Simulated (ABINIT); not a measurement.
# CdS: electron bands

Greenockite (CdS) (space group P6₃mc, No. 186), a = 4.150 Å and c = 6.737 Å. The plot shows bands taken from a PBE calculation by ABINIT (a plane-wave cutoff of 1279 eV). Dots are the computed points. Zero is the top of the valence band.

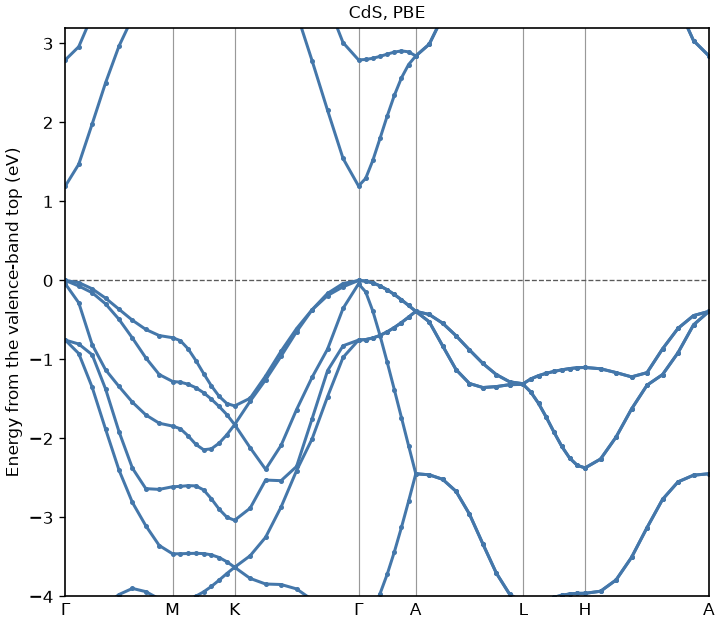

**Where on the path is the highest filled state?** At Γ.

**Where does the lowest empty state lie?** At Γ.

**Is the gap on this path direct, and how large is it?** Direct, 1.20 eV.

Gaps from PBE tend to fall short of measured ones, often by a third or more. The run leaves out spin–orbit coupling, which splits some of these bands by up to a few tenths of an eV.

Measured cost of this study's runs, whether or not they are used above (ABINIT, PBE, CdS, 4 atoms, cutoff 47 Ha), all on 4 MPI ranks of Arm Neoverse V1, shared host:

| run | k-mesh | wall time |
| --- | --- | --- |
| SCF | 6×6×4 | 1.9 min |
| bands | – | 3.1 min |

Each time is that of one step. Some steps read the files of earlier runs, which need not all be listed here.
